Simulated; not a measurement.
# Run report: Zn$_{17}$Se$_{32}$ (charge +1), single-point calculation (part 1 of 2)

The run: single-point calculation of Zn$_{17}$Se$_{32}$ (defect cell, 49 atoms in the cell, total charge +1). Method and program: DFT, PBE, plane waves, PAW, spin-polarised.

The structure derives from a Materials Project entry.

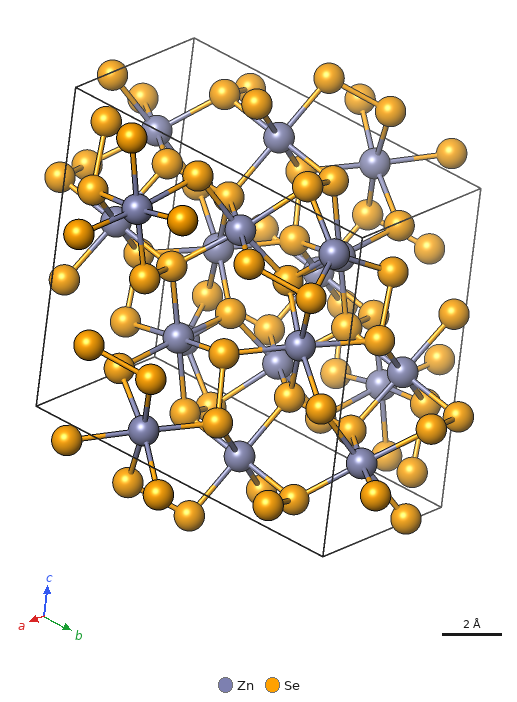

Fig. 1: The structure (ball-and-stick view of the cell of the calculation, seen slightly off an axis; bonded neighbours outside the cell are drawn too). An atom can appear more than once, as a periodic image.

**Input file**
```yaml
crystal:
  lattice:
    - [-6.3640646539, 6.3640646539, 6.3640646539]
    - [6.3640646539, -6.3640646539, 6.3640646539]
    - [6.3640646539, 6.3640646539, -6.3640646539]
  atoms:
    - { symbol: Zn, position: [0.7535859928, 0.7492650086, 0.5052919303] }
    - { symbol: Zn, position: [0.2560658827, 0.2582796883, 0.5018044176] }
    - { symbol: Zn, position: [0.2489118241, 0.734373467, -0.0084977021] }
    - { symbol: Zn, position: [0.7609298892, 0.2737936583, 0.0158640966] }
    - { symbol: Zn, position: [0.7499153412, 0.5054993666, 0.7521450318] }
    - { symbol: Zn, position: [0.2741990056, 0.0158146696, 0.7592540309] }
    - { symbol: Zn, position: [0.2592656477, 0.5023706423, 0.2550458309] }
    - { symbol: Zn, position: [0.7351708522, -0.0079922308, 0.2478336331] }
    - { symbol: Zn, position: [0.5027836394, 0.2552109018, 0.2577662822] }
    - { symbol: Zn, position: [0.0167944816, 0.7600688587, 0.2732530971] }
    - { symbol: Zn, position: [-0.0075658109, 0.2479237751, 0.7340515706] }
    - { symbol: Zn, position: [0.5064057612, 0.7527539189, 0.7491759224] }
    - { symbol: Zn, position: [0.0049412722, 0.5041376373, 0.5039516619] }
    - { symbol: Zn, position: [0.5050119559, 0.0042836855, 0.5038629098] }
    - { symbol: Zn, position: [0.5047044153, 0.5041785468, 0.0037203867] }
    - { symbol: Zn, position: [-0.1341455604, -0.1348350326, -0.1351093908], spin: 0.2 }
    - { symbol: Se, position: [0.6451300611, 0.2566923877, 0.5048779689] }
    - { symbol: Se, position: [0.1523760399, 0.7568054174, 0.5106651416] }
    - { symbol: Se, position: [0.1438287556, 0.2572498282, -0.014904064], spin: 0.2 }
    - { symbol: Se, position: [0.643292639, 0.7502891594, 0.0059918369] }
    - { symbol: Se, position: [0.2574959934, 0.5053015216, 0.6440513275] }
    - { symbol: Se, position: [0.7509876389, 0.0062896805, 0.6423045673] }
    - { symbol: Se, position: [0.7575906148, 0.5111012781, 0.1513538621] }
    - { symbol: Se, position: [0.257721214, -0.0147275937, 0.1424966179], spin: 0.2 }
    - { symbol: Se, position: [0.506129598, 0.6445348403, 0.2563840567] }
    - { symbol: Se, position: [-0.0138927478, 0.1430534337, 0.2567609668] }
    - { symbol: Se, position: [0.0071138776, 0.6426801328, 0.7499565963] }
    - { symbol: Se, position: [0.5118913412, 0.1517334608, 0.7565565938] }
    - { symbol: Se, position: [0.642869465, 0.6421831013, 0.6417649968] }
    - { symbol: Se, position: [0.1143549961, 0.112245621, 0.6096581347] }
    - { symbol: Se, position: [0.1129828761, 0.6099951041, 0.1132121085] }
    - { symbol: Se, position: [0.6106976114, 0.11372363, 0.1119656093] }
    - { symbol: Se, position: [0.3641676976, 0.7511934539, 0.5023339726] }
    - { symbol: Se, position: [0.8569272975, 0.2510004125, 0.4966024393] }
    - { symbol: Se, position: [0.8657665326, 0.7507094466, 0.0222345913] }
    - { symbol: Se, position: [0.3662036669, 0.2576160899, 0.0012477326] }
    - { symbol: Se, position: [0.7518700994, 0.502545666, 0.3630235183] }
    - { symbol: Se, position: [0.2584313236, 0.0017150193, 0.3650856164] }
    - { symbol: Se, position: [0.2516695622, 0.496812351, 0.8557182374] }
    - { symbol: Se, position: [0.75159845, 0.0227205218, 0.8648673234] }
    - { symbol: Se, position: [0.5033449665, 0.3633752507, 0.750765026] }
    - { symbol: Se, position: [0.0235496823, 0.8652372173, 0.7506197163] }
    - { symbol: Se, position: [0.0025197348, 0.3656276916, 0.2574165573] }
    - { symbol: Se, position: [0.4976080305, 0.8562089053, 0.2505967984] }
    - { symbol: Se, position: [0.3668154065, 0.3660715218, 0.3657118554], spin: 0.2 }
    - { symbol: Se, position: [0.8951031656, 0.8956906218, 0.397810162] }
    - { symbol: Se, position: [0.8963871456, 0.3981508714, 0.8939757961] }
    - { symbol: Se, position: [0.3988970782, 0.8944121706, 0.8954089622] }
    - { symbol: Zn, position: [0.1437384535, 0.1430637955, 0.1426430936], spin: 0.2 }
  host:
    lattice:
      - [6.3640646539, 0.0, 0.0]
      - [0.0, 6.3640646539, 0.0]
      - [0.0, 0.0, 6.3640646539]
    atoms:
      - { symbol: Zn, position: [0.5, 0.5, 0.0] }
      - { symbol: Zn, position: [0.5, 0.0, 0.5] }
      - { symbol: Zn, position: [0.0, 0.5, 0.5] }
      - { symbol: Zn, position: [0.0, 0.0, 0.0] }
      - { symbol: Se, position: [0.1086249929, 0.8913750071, 0.3913750071] }
      - { symbol: Se, position: [0.8913750071, 0.3913750071, 0.1086249929] }
      - { symbol: Se, position: [0.3913750071, 0.1086249929, 0.8913750071] }
      - { symbol: Se, position: [0.6086249929, 0.6086249929, 0.6086249929] }
      - { symbol: Se, position: [0.8913750071, 0.1086249929, 0.6086249929] }
      - { symbol: Se, position: [0.1086249929, 0.6086249929, 0.8913750071] }
      - { symbol: Se, position: [0.6086249929, 0.8913750071, 0.1086249929] }
      - { symbol: Se, position: [0.3913750071, 0.3913750071, 0.3913750071] }
total_charge: 1
basis:
  ecutwfc: "300 eV"
  xc_grid: 2
kpoints:
  mp_grid: { grid: [2, 2, 2], shift: [0.5, 0.5, 0.5] }
hamiltonian:
  xc: pbe
scf:
  occupations: { method: gaussian, width: 0.01 }
  convergence: { dr2_threshold: 1.0e-06 }
output:
  forces: true
  eigenvalues: true
magnetization:
  spin_polarized: true
```

Run on 4 threads of Intel Xeon @ 2.90GHz (Ice Lake), 32 GiB of memory available, shared host.

Command:
```bash
dft run input.yaml --threads 4 --pin off --max-ram 10240MiB --backend cpu --events-out ev --progress --plain --runs-dir out
```

**Log**
```
Warning: basis.ecutwfc = 300 eV is below the records' recommended 420 eV, and the density's cutoff is lower with it unless basis.ecutrho_ratio is high enough to keep the records' density cutoff: compare with a run at a higher cutoff
Warning: scf.convergence.dr2_threshold = 1e-6 eV is looser than this run's default, which is 1e-7 eV or tighter. The error in the forces grows as the threshold's square root, so leave the key out unless less accurate forces are enough
Engine: dft, x86_64-unknown-linux-gnu
Pseudopotentials: kind: paw
Pseudopotential: Zn, paw, valence charge 12, recommended cutoff 420 eV (normal), Zn.paw
Pseudopotential: Se, paw, valence charge 16, recommended cutoff 420 eV (normal), Se.paw
Functional definition: PBE
  parameter kappa = 0.804
  parameter beta = 0.06672455060314922
  exchange = pbe_x(kappa = kappa, mu = beta*pi^2/3)
  correlation = pbe_c(beta = beta)
Crystal: 49 atoms, lattice volume = 1031.012 Å³
Basis set: ecut = 300 eV, 12113 PW (Γ), exchange–correlation on 128×128×128 points (8 copies of the dense FFT grid, shifted against one another)
Bands: 430, of which v1, the nominal top of the filled ones, is band 358 counted from 1 (357 counted from 0)
Symmetry: 1 space group operations
Space group: P1 (ITA 1), of the structure as read, at distance tolerance 1.0e-4 Å
Magnetic group: BNS 1.1 (UNI 1), of the structure as read, at distance tolerance 1.0e-4 Å
k-points: 4 of 8 (time reversal used)
Non-local potential: Zn, projectors of the file, l = 0: 2, l = 1: 2, l = 2: 3, l = 3: 1
Non-local potential: Se, projectors of the file, l = 0: 2, l = 1: 2, l = 2: 3, l = 3: 1
PAW form: soft (Blöchl's): semilocal exchange-correlation on the pseudo side does not see the compensation charge
PAW one-centre angular grid: Zn, 590 points (default); XC on 64 Gauss nodes
PAW one-centre angular grid: Se, 590 points (default); XC on 64 Gauss nodes
Initial density: superposition of atomic densities (chi_scale 0.1, normalization cell, long waves kept (reshape's long-wave potential 0.12 eV rms))
Starting moments: Σ|m| = 1 μB on 5 of 49 sites
Initial wavefunctions: pseudopotential atomic-orbital guess
Functional: x = pbe(κ = 0.804, μ = 0.2195149727645171), c = pbe(β = 0.06672455060314922)
iter 1 solved again at ethr=2.27e-3 eV; its pass at ethr=3.10e-3 eV (dr2=1.63e1 eV) is discarded
SCF iter   1: F=—  HF=-231460.093044 eV  |F-HF|=—  |Δ(HF+E_count)|=         —  Δρ=2.13e-2 (↑2.09e-2 ↓2.13e-2)  dr2=1.63e1  dr2_m=3.23e-1  M=0.195 μB ∫|m|=0.226 μB  β_m=0.30  ethr=2.27e-3  ⟨swp⟩=2.0  Hψ=16312  notcnv=0
preconditioner: auto → Resta (q_TF=auto, 2.567 Å⁻¹)  ε∞=5.3  [insulator: Δε(μ)=0.387 eV  Ē_g=11.091 eV  σ=0.010 eV  W_gap=0.52  n_scr=320 (ndim 8)  ℏωp=23.0 eV  f_vac=0.002  D(μ)=72.07/eV (n_scr^D=766)  ε∞_Penn≈5.3]
spin=Collinear: Resta preconditioning applied to the charge; magnetization (m = ρ↑ − ρ↓) channel mixes plain (no charge-response kernel on spin).
SCF iter   2: F=—  HF=-231457.663579 eV  |F-HF|=—  |Δ(HF+E_count)|=    2.43e0  Δρ=1.44e-2 (↑1.44e-2 ↓1.44e-2)  dr2=7.17e0  dr2_m=1.60e-1  M=0.219 μB ∫|m|=0.245 μB  β_m=0.30  ethr=2.27e-3  ⟨swp⟩=2.0  Hψ=4016  notcnv=0
SCF iter   3: F=—  HF=-231455.704467 eV  |F-HF|=—  |Δ(HF+E_count)|=    1.96e0  Δρ=5.15e-3 (↑5.15e-3 ↓4.52e-3)  dr2=5.86e-1  dr2_m=7.87e-2  M=0.288 μB ∫|m|=0.310 μB  β_m=0.30  ethr=1.00e-3  ⟨swp⟩=3.0  Hψ=5577  notcnv=0  defer=544
SCF iter   4: F=—  HF=-231455.552794 eV  |F-HF|=—  |Δ(HF+E_count)|=   1.52e-1  Δρ=2.41e-3 (↑2.29e-3 ↓2.41e-3)  dr2=5.76e-2  dr2_m=3.96e-2  M=0.280 μB ∫|m|=0.303 μB  β_m=0.30  ethr=8.20e-5  ⟨swp⟩=2.0  Hψ=5658  notcnv=0  defer=544
SCF iter   5: F=—  HF=-231455.562118 eV  |F-HF|=—  |Δ(HF+E_count)|=   9.32e-3  Δρ=1.65e-3 (↑1.65e-3 ↓1.62e-3)  dr2=2.13e-2  dr2_m=1.98e-2  M=0.292 μB ∫|m|=0.316 μB  β_m=0.30  ethr=8.06e-6  ⟨swp⟩=2.0  Hψ=4376  notcnv=0  defer=544
SCF iter   6: F=—  HF=-231455.565037 eV  |F-HF|=—  |Δ(HF+E_count)|=   2.92e-3  Δρ=1.11e-3 (↑1.11e-3 ↓1.05e-3)  dr2=7.67e-3  dr2_m=9.92e-3  M=0.303 μB ∫|m|=0.328 μB  β_m=0.30  ethr=2.98e-6  ⟨swp⟩=2.0  Hψ=4592  notcnv=0  defer=544
SCF iter   7: F=—  HF=-231455.566761 eV  |F-HF|=—  |Δ(HF+E_count)|=   1.72e-3  Δρ=7.49e-4 (↑7.22e-4 ↓7.49e-4)  dr2=8.28e-4  dr2_m=4.95e-3  M=0.318 μB ∫|m|=0.345 μB  β_m=0.30  ethr=1.07e-6  ⟨swp⟩=2.0  Hψ=5781  notcnv=0  defer=544
Mixer restart at iter 7: flushing history
spin-set hold released at iteration 7 (site moments contracting): the magnetisation degrees of freedom join the quasi-Newton model from the next iteration; the mixer history was flushed
SCF iter   8: F=—  HF=-231455.567567 eV  |F-HF|=—  |Δ(HF+E_count)|=   8.06e-4  Δρ=5.34e-4 (↑5.09e-4 ↓5.34e-4)  dr2=3.15e-4  dr2_m=2.49e-3  M=0.331 μB ∫|m|=0.359 μB  β_m=0.64  ethr=1.16e-7  ⟨swp⟩=2.0  Hψ=5077  notcnv=0  defer=544
SCF iter   9: F=—  HF=-231455.568213 eV  |F-HF|=—  |Δ(HF+E_count)|=   6.46e-4  Δρ=6.06e-5 (↑6.06e-5 ↓5.70e-5)  dr2=9.22e-5  dr2_m=2.38e-5  M=0.384 μB ∫|m|=0.418 μB  β_m=0.60  ethr=4.40e-8  ⟨swp⟩=2.0  Hψ=5098  notcnv=0  defer=544
SCF iter  10: F=—  HF=-231455.568184 eV  |F-HF|=—  |Δ(HF+E_count)|=   2.90e-5  Δρ=4.46e-5 (↑4.46e-5 ↓3.83e-5)  dr2=1.29e-5  dr2_m=1.44e-5  M=0.401 μB ∫|m|=0.439 μB  β_m=0.80  ethr=1.29e-8  ⟨swp⟩=2.0  Hψ=5712  notcnv=0  defer=544
SCF iter  11: F=—  HF=-231455.568235 eV  |F-HF|=—  |Δ(HF+E_count)|=   5.07e-5  Δρ=2.80e-5 (↑2.12e-5 ↓2.80e-5)  dr2=5.66e-6  dr2_m=3.33e-6  M=0.438 μB ∫|m|=0.483 μB  β_m=0.77  ethr=1.81e-9  ⟨swp⟩=2.0  Hψ=5120  notcnv=0  defer=544
SCF iter  12: F=—  HF=-231455.568239 eV  |F-HF|=—  |Δ(HF+E_count)|=   4.41e-6  Δρ=9.18e-6 (↑9.18e-6 ↓7.54e-6)  dr2=4.65e-7  dr2_m=4.75e-7  M=0.451 μB ∫|m|=0.500 μB  β_m=0.79  ethr=1.40e-10  ⟨swp⟩=8.2  Hψ=17314  notcnv=0
SCF iter  13: F=—  HF=-231455.568240 eV  |F-HF|=—  |Δ(HF+E_count)|=   4.96e-7  Δρ=3.47e-6 (↑3.22e-6 ↓3.47e-6)  dr2=1.71e-7  dr2_m=7.33e-8  M=0.455 μB ∫|m|=0.505 μB  β_m=0.77  ethr=6.51e-11  ⟨swp⟩=3.1  Hψ=9330  notcnv=0
SCF iter  14: F=—  HF=-231455.568240 eV  |F-HF|=—  |Δ(HF+E_count)|=   9.04e-8  Δρ=1.60e-6 (↑1.46e-6 ↓1.60e-6)  dr2=2.83e-8  dr2_m=1.74e-8  M=0.456 μB ∫|m|=0.506 μB  β_m=0.88  ethr=2.39e-11  ⟨swp⟩=3.1  Hψ=7852  notcnv=0
SCF iter  15: F=—  HF=-231455.568240 eV  |F-HF|=—  |Δ(HF+E_count)|=   5.85e-8  Δρ=7.43e-7 (↑7.43e-7 ↓6.54e-7)  dr2=8.65e-9  dr2_m=2.13e-9  M=0.457 μB ∫|m|=0.507 μB  β_m=0.88  ethr=3.96e-12  ⟨swp⟩=2.0  Hψ=6333  notcnv=0
SCF iter  16: F=-231455.568240 eV  HF=-231455.568240 eV  |F-HF|=4.45e-9  |Δ(HF+E_count)|=   6.78e-9  Δρ=3.86e-7 (↑3.56e-7 ↓3.86e-7)  dr2=3.37e-9  dr2_m=1.67e-10  M=0.457 μB ∫|m|=0.507 μB  ethr=1.21e-12  ⟨swp⟩=2.0  Hψ=6309  notcnv=0
SCF 1 converged in 16 iterations: F = -231455.568240 eV  dr2 = 3.37e-9
  greatest PAW one-centre occupation: 1.000 electrons in one spin orbital (limit 2), on the Se atom at site 41 (counted from 0), in its partial waves of l = 2
```

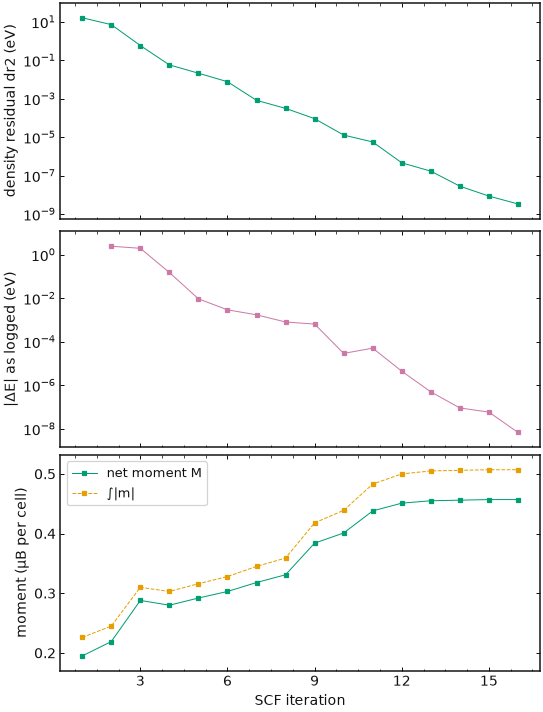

Fig. 2: Convergence of the self-consistent field: density residual dr2, size of the energy change and magnetic moment against the SCF iteration. The residual falls at every step. The net moment goes from 0.2 to 0.5 μB per cell.

```
SCF converged after 16 iterations
Magnetization: 0.4573 μB (357.7287 up, 357.2713 down)
Absolute magnetization: 0.4917 μB (∫|ρ↑−ρ↓|, with the PAW one-centre terms)
Spin contamination: 0.0001 ħ² per cell (⟨S²⟩ above its minimum at these occupations)
Per-site moments (μB) at R_I (Å): [(0.0011298496953086857, 1.0591685554890928), (0.0011319007117038455, 1.0593005335184007), (0.0014815132378791466, 1.0572188151525705), (0.0014822995126473407, 1.0573787964841148), (0.001131328883961086, 1.059156348036716), (0.0014830574252567875, 1.0577162135445555), (0.0011312867954873084, 1.0593982976702838), (0.0014775892788760998, 1.0572554136105474), (0.0011351070936088117, 1.0594030769591276), (0.001483343065393788, 1.057687424062562), (0.0014832001889094578, 1.0572780764506655), (0.001131221934898625, 1.0595319373893326), (0.0009172835759499978, 1.080209316503654), (0.000917345781492645, 1.0803921472687792), (0.0009184198427342217, 1.0804225554996238), (0.0012119998321254114, 1.0141077891714019), (0.006762502781823875, 0.9847009573655467), (0.007523786819300036, 0.9846421308974598), (0.007146332124813575, 0.9884639472645483), (0.008050663538086937, 0.9887130314175928), (0.006760877136971326, 0.9846618723516742), (0.008049535739216842, 0.9885727707020042), (0.0075446390057549075, 0.9846185551218983), (0.00714032481344726, 0.9885134428633976), (0.006754249422108389, 0.9846863750840423), (0.00711213985121279, 0.9885731898986113), (0.008038201678090103, 0.9884545692541474), (0.007527524316191852, 0.984586541653632), (0.01195762354675056, 1.0141077891714019), (0.011163300109318168, 0.982009934118336), (0.01118851312826127, 0.9820422148483859), (0.011166472889215436, 0.9820420211406959), (0.006758253007599511, 0.9846421308974598), (0.007520450666727128, 0.9847009573655467), (0.007138702109221965, 0.9887130314175928), (0.008066282178276412, 0.9884639472645483), (0.006748062949907424, 0.9846185551218983), (0.00804579308216668, 0.9885134428633976), (0.007533736129668221, 0.9846618723516742), (0.0071312919392976385, 0.9885727707020042), (0.006747515895416908, 0.984586541653632), (0.0071310173558359734, 0.9884545692541474), (0.008029950955754633, 0.9885731898986113), (0.007514823234975076, 0.9846863750840423), (0.01197348946568328, 1.0142000810425011), (0.011143101170964585, 0.982009934118336), (0.011170265165743211, 0.9820422148483859), (0.011159897189247914, 0.9820420211406959), (0.0012128291978442533, 1.0142000810425011)]
Free energy (F): -231455.568240 eV
Harris-Foulkes:  -231455.568240 eV  (|F-HF|=4.45e-9)
Internal energy: -231455.565907 eV  (E = F + TS)
E sigma→0 (E₀):  -231455.567073 eV
Entropy (-TS):   -0.002333 eV (-0.048 meV/atom)
Fermi energy:    9.071049 eV
--- Per-component energies (eV) ---
  E_band       = -11425.534541
  E_kinetic    = 5990.123547
  E_local      = -102917.475453  (includes V_loc(G=0)·N_el)
  E_nonlocal   = -8464.851986
  E_hartree    = 48998.036190
  E_xc         = -5640.980017
  E_vxc        = -3992.247657  (∫ρ·V_xc dr)
  E_paw        = -92379.721895  (= ΣΔE_a)
  E_vpaw       = -37.188689  (= ΣTr[D̂ρ^β])
  E_aug_tail   = 0.033264  (compensation charges beyond the density's cutoff)
  E_ewald      = -77040.729559
  E_smearing   = -0.002333  (= −TS)
  E_closure    = -0.000000  (closes the sum)
  E_deformation_potential = 14.191460  (in the stress; not in F)
  Σ components = -231455.568240   (vs F -231455.568240, Δ=0.00e0)
```

Cost: the run behind this (49 atoms in its input) took 2.1 min of wall time on 4 threads of Intel Xeon Platinum 8375C (Ice Lake). The machine was shared with other jobs. The program was a development build.
